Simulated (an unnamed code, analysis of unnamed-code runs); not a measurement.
# Al2ZnS4 (Fd-3m): Zn_Al, q = 0, part 2 of 2

One charge state (0) of a antisite in Al2ZnS4 (Fd-3m), run in a cell of 56 host atoms with 1 Al taken out and 1 Zn put in.

unnamed code; plane-wave PAW DFT, PBEsol; relaxation and single points of a defect supercell.

So far: The starting structure; Relaxation, PBEsol.

**2. Relaxation, PBEsol (continued)**

Level of this step: plane-wave PAW DFT, PBEsol; relaxation of all atoms of a defect supercell; PAW set soft_1 (unnamed code).

Relaxation path:

```tsv
step	energy less that of the first step (eV)	largest force component (eV/Å)
1	0.0000	0.8123
2	-0.5152	0.2848
3	-0.6500	0.0188
4	-0.6507	0.0037
```

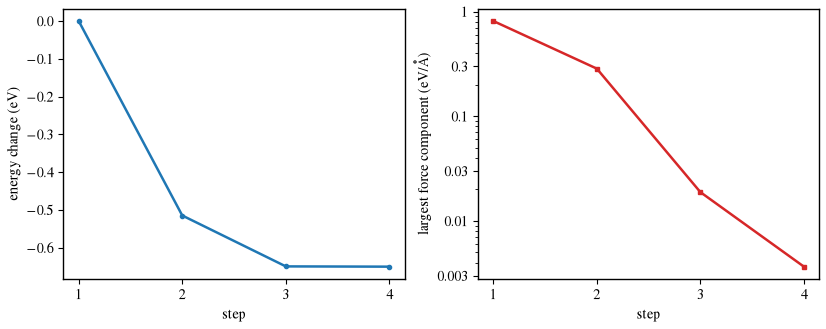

Energy and largest force along the relaxation.

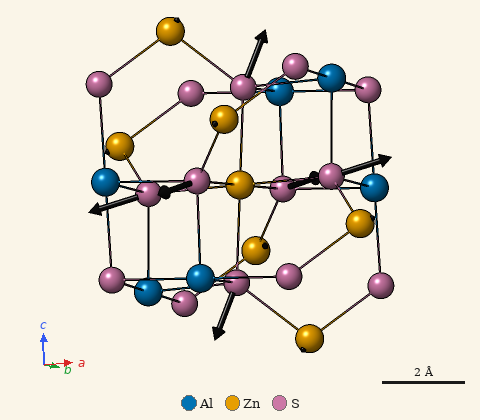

Displacements in the relaxation from the typed sites near the centre, exaggerated, the mean shift taken out; the longest in the cell stands for 0.06 Å.

The atoms that moved most (Å, from the sites as typed, ahead of the random displacement, the mean shift of all atoms taken out):

```tsv
atom	dx	dy	dz	length
S51	-0.016	-0.052	-0.016	0.057
S40	0.052	0.016	0.016	0.056
S56	-0.015	-0.016	-0.052	0.056
S48	0.016	0.015	0.052	0.056
S26	-0.052	-0.016	-0.015	0.056
S44	0.016	0.052	0.015	0.056
S47	0.003	-0.001	-0.007	0.007
S54	0.001	-0.003	0.007	0.007
```

The largest force component ends at 0.0037 eV/Å, within the tolerance of 0.01 eV/Å. The energy fell by 0.65 eV, counted from the randomly displaced start.

Neighbours of Zn12 at the end:

```tsv
atom	distance (Å)
S40	2.459
S51	2.459
S56	2.459
S48	2.459
S26	2.460
S44	2.460
Al6	3.529
Al16	3.529
Al4	3.529
Al1	3.529
Al8	3.529
Al15	3.529
```

**3. Single point**

Defect states can disperse in a cell of this size, so the energy is taken again at a 2×2×2 shifted mesh, on the relaxed structure. This run also reports how far each state near the gap is spread, and the spin density at the nuclei.

The sampling is now a 2×2×2 shifted mesh.

Input file q0_M1.point/input.yaml:

```yaml
crystal:
  checkpoint: "../q0_M1.relax_smeared.run"
  host: checkpoint
basis:
  ecutwfc: 420
  xc_grid: 2
hamiltonian:
  xc: pbesol
  pseudopotentials: { kind: paw, paw: { folder: soft_1 }, xc_functional: pbe }
kpoints:
  mp_grid: { grid: [2, 2, 2], shift: [0.5, 0.5, 0.5] }
magnetization:
  spin_polarized: true
  initial_magnetization: 1
  spin_locking: { lock_magnetization: hard }
scf:
  occupations: { method: fermi_dirac, width: 0.01 }
  max_iter: 60
output:
  forces: true
  eigenvalues: true
  charged_corrections:
    epsilon: 6.54
    static_epsilon: 11.03
    defect_position: [0.625, 0.625, 0.625]
  eigenstates: { localisation: true }
  populations: true
  efg: {}
  band_densities: [{ bands: [v1, v1] }, { bands: [c1, c1] }]
  write_density: true
  write_potential: true
  volumetric_format: npy
  elf: true
checkpoint:
  read: "../q0_M1.relax_smeared.run"
  write: "../q0_M1.point.run"
  compress: false
  write_wavefunctions: false
  write_every: 100000
```

The run is started by

```console
$ dft run input.yaml --threads 4 --pin off --max-ram 7536MiB --backend cpu --events-out ev --progress --plain --runs-dir out
```

Numbers of over 12 decimals in the logs are rounded to 6 here.

The program printed:

```text
[...]
crystal.checkpoint: the structure is that of <dir>, a `relax` run, at its step 4: its result, under pbesol at a charge of 0 e; 56 atoms read, 0 with a starting moment; crystal.structure_sha256 for this input is
[...]
Crystal: 56 atoms, lattice volume = 992.076 Å³
Basis set: ecut = 420 eV, 19381 PW (Γ), exchange–correlation on 144×144×144 points (8 copies of the dense FFT grid, shifted against one another)
Bands: 229, of which v1, the nominal top of the filled ones, is band 173 counted from 1 (172 counted from 0)
Symmetry: 1 space group operations
[...]
k-points: 4 of 8 (time reversal used)
[...]
Stability of the state it starts from, as read at its close in the collinear treatment: not read negative (Ritz values of 1 − χ₀K, real part plus size of imaginary part, from 1.2 to 1.3, by its mixing steps under no symmetry); [...]
Starting moments: Σ|m| = 1 μB on 56 of 56 sites; this step starts from the density that it was given
[...]
iter 1 solved again at ethr=2.43e-5 eV; its pass at ethr=3.10e-3 eV (dr2=8.38e-2 eV) is discarded
[...]
SCF iter   9: F=-65770.160524 eV  HF=-65770.160524 eV  |F-HF|=2.44e-9  |Δ(HF+E_count)|=   1.43e-8  Δρ=5.58e-7 (↑4.63e-7 ↓5.58e-7)  dr2=1.05e-8  dr2_m=1.36e-10  M=1.000 μB ∫|m|=1.059 μB  ethr=2.90e-11  ⟨swp⟩=22.5  Hψ=16546  notcnv=0
SCF 1 converged in 9 iterations: F = -65770.160524 eV  dr2 = 1.05e-8
[...]
SCF converged after 9 iterations
[...]
Magnetization: 1.0000 μB (173.0000 up, 172.0000 down)
Absolute magnetization: 1.0605 μB (∫|ρ↑−ρ↓|, with the PAW one-centre terms)
[...]
Per-site moments (μB) at R_I (Å): [(-2.630419844850448e-5, 0.986738), (-1.5661045683983282e-6, 0.991375), (-1.5186874762523176e-6, 0.991404), [... 53 left out ...]
Free energy (F): -65770.160524 eV
[...]
Internal energy: -65770.154815 eV  (E = F + TS)
E sigma→0 (E₀):  -65770.157669 eV
Entropy (-TS):   -0.005709 eV (-0.102 meV/atom)
Fermi energy:    6.328177 (↑ 7.615334, ↓ 6.328177) eV
[...]
--- Forces (eV/Å), atoms counted from 1 ---
  atom   1  Al     0.06983018     0.07103148    -0.03501300
  atom   2  Al    -0.00764046     0.00819615     0.00000618
  [... 5 atoms left out ...]
  atom   8  Al    -0.07104942     0.03448229    -0.06976358
  [... 3 atoms left out ...]
  atom  12  Zn    -0.00027192     0.00024103     0.00007447
  [... 2 atoms left out ...]
  atom  15  Al    -0.03422397     0.07095303     0.06998686
  [... 10 atoms left out ...]
  atom  26  S     -0.02568494     0.02616103     0.02623623
  [... 13 atoms left out ...]
  atom  40  S      0.02695029    -0.02649824    -0.02716079
  [... 3 atoms left out ...]
  atom  44  S     -0.02621185     0.02547456    -0.02535249
  [... 3 atoms left out ...]
  atom  48  S     -0.02619567    -0.02592352     0.02558669
  [... 2 atoms left out ...]
  atom  51  S      0.02560499    -0.02604693     0.02665896
  [... 4 atoms left out ...]
  atom  56  S      0.02555653     0.02716319    -0.02572439
  max |Σ_I F_I| component: 2.13e-6 eV/Å
--- PAW observables at the nuclei: V_zz in 10²¹ V/m², potentials from the cell's mean, atoms counted from 1 ---
  atom   1  Al V_zz =    +0.232217   η = 0.8349   by run symmetry: allowed
            electrostatic potential = -1227.711139 V   contact ρ = 10084.139352 e/Å³   contact ρ_s (e/Å³): all electrons -0.036048, valence -0.036125
  [... 12 lines on atoms farther from the defect left out ...]
  atom   8  Al V_zz =    +0.232782   η = 0.8322   by run symmetry: allowed
[...]
atom  12  Zn V_zz =    -0.026869   η = 0.0844   by run symmetry: allowed
[...]
atom  15  Al V_zz =    +0.232387   η = 0.8342   by run symmetry: allowed
[...]
atom  26  S  V_zz =    +2.611636   η = 0.7294   by run symmetry: allowed
[...]
atom  40  S  V_zz =    +2.610850   η = 0.7267   by run symmetry: allowed
[...]
atom  44  S  V_zz =    +2.611795   η = 0.7296   by run symmetry: allowed
[...]
atom  48  S  V_zz =    +2.611542   η = 0.7277   by run symmetry: allowed
[...]
atom  51  S  V_zz =    +2.611064   η = 0.7262   by run symmetry: allowed
[...]
atom  56  S  V_zz =    +2.611266   η = 0.7276   by run symmetry: allowed
[...]
--- Band table (eV; the first three rows and the last of 8) ---
[...]
[... further k-points left out ...]
--- Löwdin populations: 56 sites ---
  site symbol       q [e]    m [muB]
     0     Al      2.5770    -0.0031
     1     Al      2.5638    -0.0009
  [... 5 atoms left out ...]
     7     Al      2.5770    -0.0031
  [... 3 atoms left out ...]
    11     Zn     10.6555     0.0177
  [... 2 atoms left out ...]
    14     Al      2.5770    -0.0031
  [... 10 atoms left out ...]
    25      S      6.5781     0.1015
  [... 13 atoms left out ...]
    39      S      6.5782     0.1013
  [... 3 atoms left out ...]
    43      S      6.5781     0.1015
  [... 3 atoms left out ...]
    47      S      6.5782     0.1014
  [... 2 atoms left out ...]
    50      S      6.5783     0.1012
  [... 4 atoms left out ...]
    55      S      6.5782     0.1014
  spilling = 0.010156 (of n_electrons = 345.000000)
--- Band densities, each state counted as filled ---
  window                                       electrons  max residual (eV)  cut levels
  bands: [v1, v1]                    1.000000 + 1.000000             2.8e-6           2
  bands: [c1, c1]                    1.000000 + 1.000000             2.0e-4           0
```

It took 2.3 min on 4 threads of Arm Neoverse V2, shared host; peak memory 4.5 GiB; 8.7 min of CPU time.

Reading the cycles: dr2 is the Hartree energy of the density residual (eV), the measure of convergence; HF is the Harris–Foulkes estimate of the energy, which meets the free energy F at convergence.

Under PBEsol at a 2×2×2 shifted mesh the largest force component on this structure is 0.07 eV/Å.

From eigenstates.tsv, first k-point; energies on the run's zero. The participation number counts the atoms that a state is spread over, of 56; bands count from 0.

```tsv
spin	band	energy (eV)	occupation	participation	largest share on	share
down	167	5.943	1.00	30.0	S32	0.08
down	168	5.984	1.00	35.7	S31	0.04
down	169	6.130	1.00	34.3	S44	0.05
down	170	6.130	1.00	34.3	S31	0.05
down	171	6.300	0.94	15.1	S48	0.15
down	172	6.300	0.94	15.1	S26	0.14
down	173	9.011	0.00	41.7	Al9	0.05
down	174	9.218	0.00	42.7	Al2	0.04
down	175	9.218	0.00	42.7	Al5	0.05
down	176	9.831	0.00	48.7	Zn17	0.04
down	177	9.917	0.00	38.1	Zn17	0.06
up	167	5.905	1.00	29.6	S32	0.07
up	168	5.969	1.00	35.6	S31	0.04
up	169	6.094	1.00	31.4	S44	0.05
up	170	6.094	1.00	31.4	S26	0.06
up	171	6.218	1.00	21.7	S48	0.12
up	172	6.218	1.00	21.7	S44	0.09
up	173	9.001	0.00	41.7	Al9	0.05
up	174	9.210	0.00	42.6	Al2	0.04
up	175	9.210	0.00	42.6	Al5	0.05
up	176	9.821	0.00	48.9	Zn17	0.04
up	177	9.904	0.00	38.1	Zn17	0.05
```

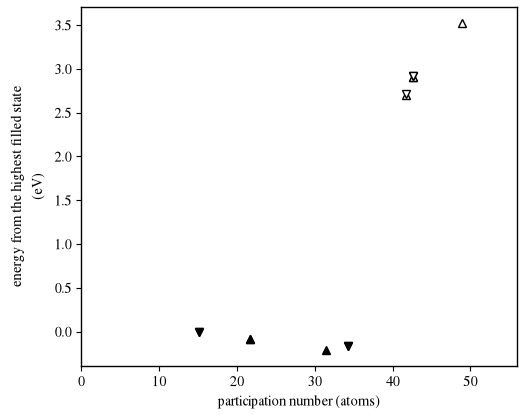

States next to the filling edge at the first k-point: energy against spread. Filled marks are occupied, open marks empty; triangles up and down are the spins.

Valence electrons by atom (Löwdin), nearest atoms first, with the excess over far atoms of the same element, which can also hold differences between inequivalent host sites (the log counts sites from 0):

```tsv
atom	distance from the centre (Å)	electrons	excess
Zn12	0.02	10.656	-0.040
S51	2.44	6.578	0.147
S48	2.46	6.578	0.147
S26	2.46	6.578	0.147
S40	2.46	6.578	0.147
S56	2.46	6.578	0.147
S44	2.47	6.578	0.147
Al1	3.52	2.577	0.012
```

The largest moments in the atoms' spheres: S26 0.06, S44 0.06, S56 0.06, S48 0.06, S40 0.06, S51 0.06 μB.

Contact couplings A = (2/3) μ0 ge μB gN μN ρs / (2S h), for each element's most abundant magnetic isotope:

```tsv
atom	isotope	distance from the centre (Å)	contact spin density (e/Å³)	A (MHz)
Zn12	67Zn	0.02	-0.578	-24.0
Al6	27Al	3.53	-0.0361	-6.2
Al16	27Al	3.54	-0.0361	-6.2
Al4	27Al	3.54	-0.0361	-6.2
Al1	27Al	3.52	-0.0360	-6.2
Al8	27Al	3.53	-0.0360	-6.2
Al15	27Al	3.52	-0.0360	-6.2
S26	33S	2.46	0.116	5.9
S44	33S	2.47	0.116	5.9
S48	33S	2.46	0.116	5.9
```

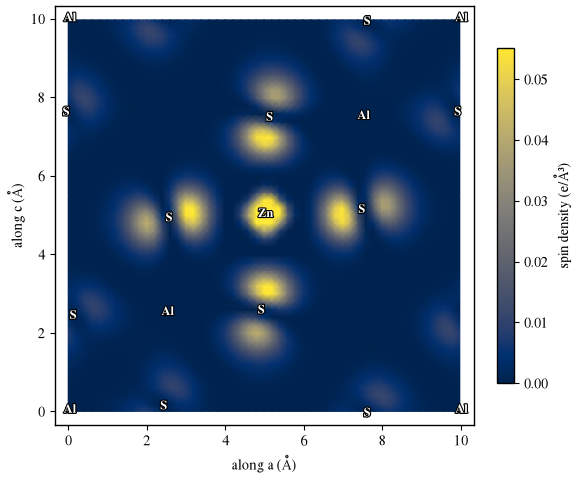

Spin density in the ac plane at fractional y = 0.625, through the centre, with atoms of Al and Zn and S within 0.45 Å of it.

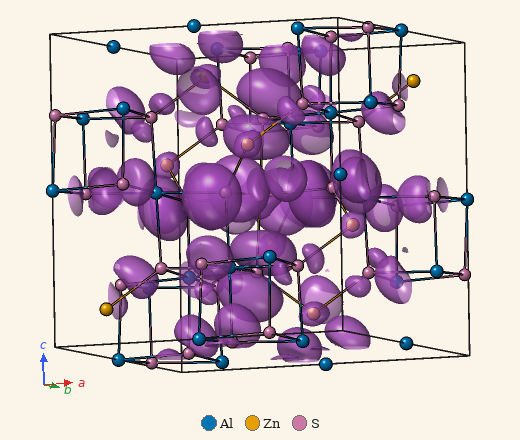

Surface of spin density = 0.0028 e/Å³, which holds about 70 % of the integral of its size. Bonds to atoms that aren't drawn are left out.

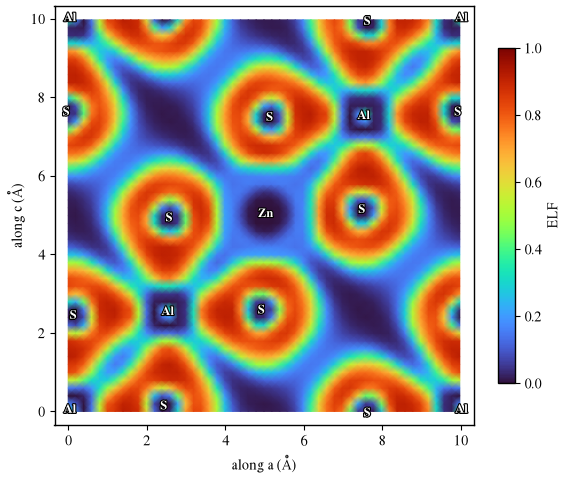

ELF in the ac plane at fractional y = 0.625, through the centre, with atoms of Al and Zn and S within 0.45 Å of it. It is the smooth field of the valence electrons, not physical close to the nuclei.

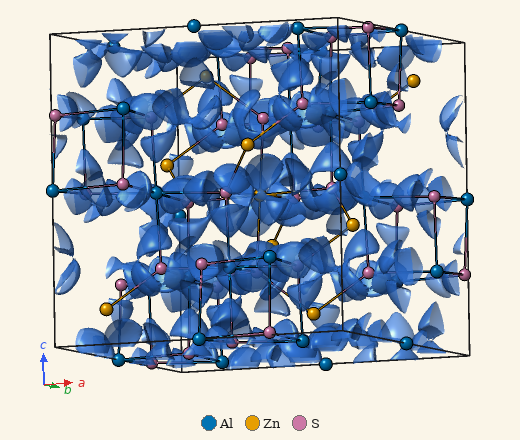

Surface of ELF = 0.84. Bonds to atoms that aren't drawn are left out.

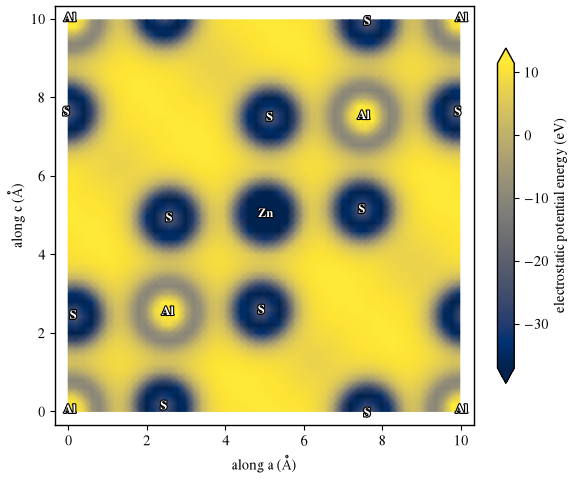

Electrostatic potential energy in the ac plane at fractional y = 0.625, through the centre, with atoms of Al and Zn and S within 0.45 Å of it. With pseudopotentials it is smooth inside the atoms' cores, unlike the true potential.

**4. Results**

```json
{
 "charge": "0",
 "total moment": "1.00 μB, locked in the input",
 "energy gained in the first finished relaxation of this state as set up": "0.65 eV, from the randomly displaced start",
 "largest displacement from the ideal sites": "0.06 Å",
 "neighbours of Zn12": "S 2.46, S 2.46, S 2.46, S 2.46, S 2.46, S 2.46 Å",
 "move of Zn12 off its site": "0.00 Å",
 "states at the filling edge": "filled in part",
 "largest moment in an atom's sphere": "0.06 μB on S26; 5 others come within a tenth of that"
}
```

**Reading.** At charge 0 the cell relaxes by 0.65 eV from its start (a figure that depends in part on that start) in its first finished relaxation; after the last one (PBEsol) atoms stand up to 0.06 Å from the ideal sites. place-levels (PBEsol) holds charge 0 at 1 μB, and puts (0/−1) at 0.33 eV above the valence top, with a gap of 2.37 eV. The energy fell by 0.651 eV from the randomly displaced start; against the sites as typed, S51 ends farthest off, by 0.06 Å, once the mean shift is taken out. Under PBEsol at a 2×2×2 shifted mesh, some levels at the filling edge are filled in part, under a smearing of 0.01 eV. Limits: PBEsol makes the gap too small and tends to spread out bound carriers.

[Logs are printed without paths, hosts, clocks, repeated set-up lines and the standing remarks that a program may print on its own settings, such as how far it seeks lower states.]

[Hosts, paths, dates, database ids (printed as entryN), source tags and the programs' standing remarks are cut or masked in the printed files.]

[A defect's name tells the site on which it was built; relaxed atoms can leave that site.]

[For some hosts the program warned that the k-mesh of the response run may be too coarse for force constants and the static dielectric constant; such warnings are not shown here.]
